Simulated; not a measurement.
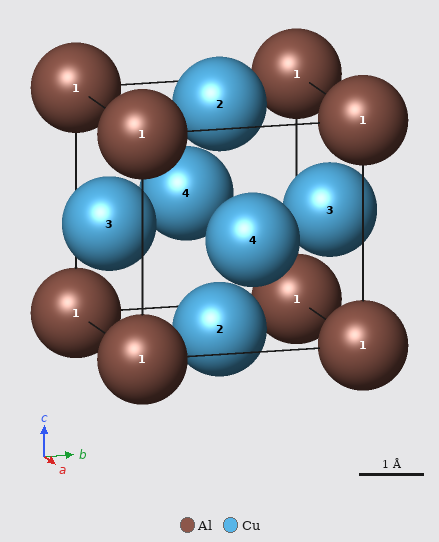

Fig. 1: The structure (spheres-only view of the cell of the calculation, seen slightly off an axis; atoms are numbered from 1 in the order of the input).

# Single-point calculation of AlCu₃

System: AlCu₃ (Pm-3m, 4 atoms in the cell).
Method: DFT PBEsol, scalar-relativistic, plane waves, PAW, no spin polarisation.

The structure derives from a Materials Project entry. It belongs to a series of runs on one base structure; here: states by energy: transport at constant relaxation time. Figures and captions count atoms from 1; the log counts them from 0 in places.

## Input file
```yaml
crystal:
  lattice:
    - [3.6324203548, 0.0, 0.0]
    - [0.0, 3.6324203548, 0.0]
    - [0.0, 0.0, 3.6324203548]
  atoms:
    - { symbol: Al, position: [0.0, 0.0, 0.0] }
    - { symbol: Cu, position: [0.5, 0.5, 0.0] }
    - { symbol: Cu, position: [0.5, 0.0, 0.5] }
    - { symbol: Cu, position: [0.0, 0.5, 0.5] }
basis:
  ecutwfc: 420
kpoints:
  mp_grid: { grid: [12, 12, 12] }
hamiltonian:
  xc: pbesol
scf:
  occupations: { method: fermi_dirac, width: 0.15 }
output:
  eigenvalues: true
  states_by_energy: {}
checkpoint:
  read: start.run
  write: ck
  compress: false
  write_wavefunctions: false
  write_every: 100000
```

Machine: 1 thread of AMD EPYC (Zen 3), 64 GiB of memory available, shared host.

Run as:
```bash
dft run input.yaml --threads 1 --pin off --max-ram 3072MiB --backend cpu --events-out ev --progress --plain --runs-dir out
```

## Output
```
Warning: checkpoint.read: basis.xc_grid differs: saved 2, current 1 (points along each axis for each point of the dense box; where the key is left out runs that use forces, runs that use the stress, dielectric runs by a finite field, finite-displacement phonons, runs of phonons.displacement_patterns under a GGA or a meta-GGA, phonons by method: dfpt, dielectric runs by the response, runs on support functions, runs on PAW files under a meta-GGA or a hybrid on one, runs at kind: all_electron or under a hybrid on a GGA, runs under a text's formulas of a gradient, and runs on PAW files that evaluate rPW86 or Becke's exchange or LYP's correlation can take a finer level, which can go by the root key accuracy; a number is taken as typed: the saved number, typed, holds this deck to the state's level, where the deck is accepted there); the SCF iterates at this deck's level from the saved density; a trajectory continued from that state goes on on another energy surface; basis.xc_grid: 2, typed and accepted, keeps it on the saved one
Engine: dft, x86_64-unknown-linux-gnu
Pseudopotentials: kind: paw
Pseudopotential: Al, paw, valence charge 3, recommended cutoff 420 eV (normal), Al.paw
Pseudopotential: Cu, paw, valence charge 19, recommended cutoff 420 eV (normal), Cu.paw
Functional definition: PBEsol
  exchange = pbesol_x
  correlation = pbesol_c
Crystal: 4 atoms, lattice volume = 47.928 Å³
Basis set: ecut = 420 eV, 925 PW (Γ)
Bands: 36, of which v1, the nominal top of the filled ones, is band 30 counted from 1 (29 counted from 0)
Symmetry: 48 space group operations
Space group: Pm-3m (ITA 221), of the structure as read, at distance tolerance 3.6e-5 Å
k-points: 84 of 1728
Non-local potential: Al, projectors of the file, l = 0: 2, l = 1: 2, l = 2: 1
Non-local potential: Cu, projectors of the file, l = 0: 3, l = 1: 2, l = 2: 3, l = 3: 1
PAW form: soft (Blöchl's): semilocal exchange-correlation on the pseudo side does not see the compensation charge
PAW frozen core: Al, regenerated for the run's functional, and the local potential with it (the file was generated under x = pbe(κ = 0.804, μ = 0.2195149727645171), c = pbe(β = 0.06672455060314922))
PAW frozen core: Cu, regenerated for the run's functional, and the local potential with it (the file was generated under x = pbe(κ = 0.804, μ = 0.2195149727645171), c = pbe(β = 0.06672455060314922))
PAW one-centre angular grid: Al, 110 points (default); XC on 64 Gauss nodes
PAW one-centre angular grid: Cu, 590 points (default); XC on 64 Gauss nodes
Initial density: read from a saved state, or passed on in memory by an earlier SCF of this step, an earlier step, the calling program or the single point that the run made first
Initial wavefunctions: pseudopotential atomic-orbital guess
Functional: x = pbesol(κ = 0.804, μ = 0.12345679012345678), c = pbesol(β = 0.046)
iter 1 solved again at ethr=3.59e-9 eV; its pass at ethr=3.10e-3 eV (dr2=2.15e-6 eV) is discarded
SCF iter   1: F=—  HF=-20291.676134 eV  |F-HF|=—  |Δ(HF+E_count)|=         —  Δρ=1.59e-6  dr2=1.66e-9  ethr=3.59e-9  ⟨swp⟩=3.8  Hψ=19792  notcnv=0
preconditioner: auto → Kerker (q_TF=auto, 2.832 Å⁻¹)  [metal: Δε(μ)=0.061 eV  Ē_g=8.980 eV  σ=0.150 eV  W_gap=0.10  n_scr=18 (ndim 8)  ℏωp=32.2 eV  f_vac=0.000  D(μ)=1.15/eV (n_scr^D=6)]
iter 2 did not close the SCF: its close was put off for the readings that it lacked (scf_convergence_deferred on its scf_iter line)
SCF iter   2: F=-20291.676134 eV  HF=-20291.676134 eV  |F-HF|=5.46e-10  |Δ(HF+E_count)|=  6.08e-10  Δρ=1.00e-6  dr2=8.23e-10  ethr=2.76e-12  ⟨swp⟩=2.1  Hψ=5423  notcnv=0
iter 3 did not close the SCF: its close was put off for the readings that it lacked (scf_convergence_deferred on its scf_iter line)
SCF iter   3: F=-20291.676134 eV  HF=-20291.676134 eV  |F-HF|=1.06e-10  |Δ(HF+E_count)|=  1.96e-10  Δρ=3.51e-7  dr2=8.85e-11  ethr=1.37e-12  ⟨swp⟩=2.0  Hψ=4174  notcnv=0
iter 4 did not close the SCF: its close was put off for the readings that it lacked (scf_convergence_deferred on its scf_iter line)
SCF iter   4: F=-20291.676134 eV  HF=-20291.676134 eV  |F-HF|=1.09e-11  |Δ(HF+E_count)|=  2.91e-11  Δρ=2.51e-7  dr2=1.49e-11  ethr=1.00e-12  ⟨swp⟩=1.0  Hψ=3024  notcnv=0
iter 5 did not close the SCF: its close was put off for the readings that it lacked (scf_convergence_deferred on its scf_iter line)
SCF iter   5: F=-20291.676134 eV  HF=-20291.676134 eV  |F-HF|=0.00e0  |Δ(HF+E_count)|=  3.64e-12  Δρ=9.74e-8  dr2=2.78e-12  ethr=1.00e-12  ⟨swp⟩=1.0  Hψ=3024  notcnv=0
SCF iter   6: F=-20291.676134 eV  HF=-20291.676134 eV  |F-HF|=7.28e-12  |Δ(HF+E_count)|=  3.64e-12  Δρ=3.32e-8  dr2=3.01e-13  ethr=1.00e-12  ⟨swp⟩=1.0  Hψ=6410  notcnv=0
SCF 1 converged in 6 iterations: F = -20291.676134 eV  dr2 = 3.01e-13
  greatest PAW one-centre occupation: 1.000 electrons in one spin orbital (limit 2), on the Cu atom at site 3 (counted from 0), in its partial waves of l = 0
NSCF: frozen V_eff on 8 k-points
SCF converged after 6 iterations
Free energy (F): -20291.676134 eV
Harris-Foulkes:  -20291.676134 eV  (|F-HF|=7.28e-12)
Internal energy: -20291.589631 eV  (E = F + TS)
E sigma→0 (E₀):  -20291.632883 eV
Entropy (-TS):   -0.086504 eV (-21.626 meV/atom)
Fermi energy:    15.411708 eV
--- Per-component energies (eV) ---
  E_band       = -1153.374411
  E_kinetic    = 926.419514
  E_local      = -13908.971825  (includes V_loc(G=0)·N_el)
  E_nonlocal   = 1179.700822
  E_hartree    = 6186.191353
  E_xc         = -309.175687
  E_vxc        = -378.894417  (∫ρ·V_xc dr)
  E_paw        = -5329.414960  (= ΣΔE_a)
  E_vpaw       = -1344.011998  (= ΣTr[D̂ρ^β])
  E_aug_tail   = 0.000716  (compensation charges beyond the density's cutoff)
  E_ewald      = -9036.977310
  E_core_change = 0.637746  (= ΣΔE_core)
  E_smearing   = -0.086504  (= −TS)
  E_closure    = 0.000000  (closes the sum)
  Σ components = -20291.676134   (vs F -20291.676134, Δ=0.00e0)
--- Band table (eV; the first three rows and the last of 84) ---
  k-point 0: bands = ["-97.4528", "-97.4398", "-97.4398", "-55.0155", "-55.0155", "-55.0155", "-54.9969", "-54.9969", "-54.9969", "-54.8756", "-54.8756", "-54.8756", "4.6336", "9.9522", "10.5330", "10.5330", "10.8109", "10.8109", "10.8109", "12.2379", "12.2379", "12.2379", "12.8935", "12.8935", "13.1253", "13.3671", "13.3671", "13.3671", "15.0651", "15.0651", "15.0651", "19.7896", "19.7896", "20.5246", "25.9052", "25.9052"]
  k-point 1: bands = ["-97.4526", "-97.4400", "-97.4398", "-55.0150", "-55.0150", "-55.0149", "-54.9970", "-54.9970", "-54.9969", "-54.8762", "-54.8759", "-54.8759", "4.7148", "9.9743", "10.4968", "10.5769", "10.8227", "10.8227", "10.8270", "12.2125", "12.2125", "12.2214", "12.8614", "12.8943", "13.1019", "13.2496", "13.2496", "13.3671", "14.6142", "15.2734", "15.2734", "19.8049", "20.0999", "20.8739", "25.4397", "25.4397"]
  k-point 2: bands = ["-97.4520", "-97.4406", "-97.4399", "-55.0138", "-55.0138", "-55.0135", "-54.9975", "-54.9975", "-54.9970", "-54.8779", "-54.8766", "-54.8766", "4.9568", "9.9985", "10.3924", "10.7034", "10.8567", "10.8567", "10.8730", "12.1417", "12.1417", "12.1743", "12.7607", "12.8940", "13.0075", "13.0075", "13.0348", "13.3673", "13.7280", "15.7874", "15.7874", "19.8517", "20.3365", "22.1712", "24.1935", "24.1935"]
  k-point 83: bands = ["-97.4442", "-97.4442", "-97.4442", "-55.0312", "-55.0312", "-55.0312", "-54.9729", "-54.9729", "-54.9729", "-54.9430", "-54.8562", "-54.8562", "8.9086", "10.2325", "10.2325", "10.2325", "11.7401", "11.7401", "11.7401", "12.3440", "12.3440", "12.3440", "12.3962", "12.3962", "12.3962", "12.4541", "12.4541", "13.1929", "13.1929", "13.1929", "13.8770", "16.7734", "17.1615", "17.1615", "17.1615", "31.9894"]
```

## Results in brief

| quantity | value |
| --- | --- |
| outcome | converged |
| space group (tolerance 0.01 Å) | Pm-3m (221) |
| electrons treated | 60 |
| free energy | −20291.6761 eV |
| Fermi energy | 15.412 eV |
| gap on the k-point mesh | none (metallic) |
| wall time | 5 min |
| peak memory | 0.96 GiB |

Results for this metal are sensitive to the k-point mesh.
